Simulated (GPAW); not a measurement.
# A resonance of the Li K edge of Li2O (Fm-3m) against bond length

The cell was scaled uniformly, with the atoms at fixed fractional places, and the Li K spectrum of atom 2 (4 O at 2.00 Å (tetrahedral, site symmetry -43m) at V × 1) was computed each time (GPAW, LDA, full core hole (charged cell), 18-atom cell with 5.6 Å between holes, 5×5×5 k points, dipole transitions, Gaussian full width 0.9 eV up to 4 eV, rising linearly to 3.5 eV at 25 eV). One of the maxima over 12 eV that can be followed through the series is drawn at random; its energy counts from each run's own zero, the lowest empty level, and is refined by a parabola through three grid points.

| volume | nearest distance R (Å) | maximum (eV) |
| --- | --- | --- |
| V × 0.94 | 1.955 | 17.81 |
| V × 0.97 | 1.976 | 17.39 |
| V × 1 | 1.996 | 17.00 |
| V × 1.03 | 2.016 | 16.62 |
| V × 1.06 | 2.035 | ? |

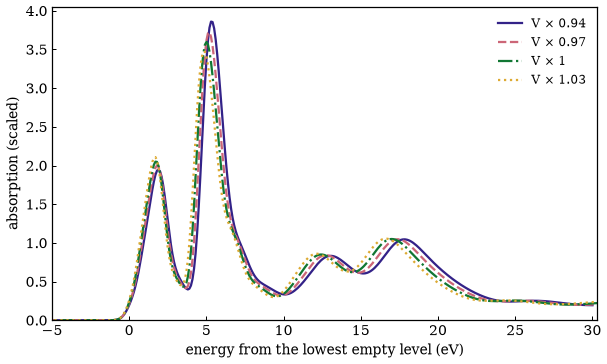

The spectra of the runs whose value is given.

**Question.** A scattering resonance should follow E = a + b/R². Fit this to the given rows and predict the maximum at V × 1.06.

With x = 1/R²: 0.26164, 0.25611, 0.25100 and 0.24605 Å⁻², mean 0.25370; the mean of E is 17.205 eV. Σ(x − x̄)(E − Ē) = 0.01028 and Σ(x − x̄)² = 0.0001347, so b = 76.3 eV Å² and a = 17.205 − 76.3 × 0.25370 = -2.16 eV. The line passes the given rows within 0.00 eV. At R = 2.035 Å, x = 0.24147 and E = 16.27 eV. The run gives 16.37 eV: the extrapolation misses by -0.10 eV, against a total move of 1.44 eV over the series. The offset a shouldn't be read as the rule's energy origin: the zero itself moves with volume. Over so small a range of R any smooth trend fits this form. The holes are only 5.6 Å apart, so the shape is probably not converged with cell size; no larger cell was run here. The mesh is coarse (0.27 Å⁻¹ between points), so small maxima may be mesh ripples.

Wall times in the study that this comes from, which may hold more runs than are used here (GPAW, LDA, Li2O, cutoff 500 eV), all on 4 MPI ranks of Arm Neoverse V1, shared host:

| run | atoms | k-mesh | spectrum's k-mesh | empty bands | core hole | wall time |
| --- | --- | --- | --- | --- | --- | --- |
| SCF | 3 | 9×9×9 | – | – | – | 3.8 s |
| core-level spectrum | 18 | 4×3×4 | 5×5×5 | 90 | FCH | 93 s |
| core-level spectrum | 18 | 4×3×4 | 5×5×5 | 85 | FCH | 80 s |
| core-level spectrum | 18 | 4×3×4 | 5×5×5 | 88 | FCH | 82 s |
| core-level spectrum | 18 | 4×3×4 | 5×5×5 | 93 | FCH | 2.5 min |
| core-level spectrum | 18 | 4×3×4 | 5×5×5 | 96 | FCH | 2.5 min |

[Hosts, paths, dates, database ids (printed as entryN), source tags and the programs' standing remarks are cut or masked in the printed files.]

[Lists of maxima count a maximum above −3 eV only where it reaches 4 % of the highest in the window and stands out from its surroundings by 2 % of it (1.5 % where it reaches 55 %); shoulders and weaker maxima are passed over, and of the rest the first, up to two pre-edge ones and the few strongest are named.]
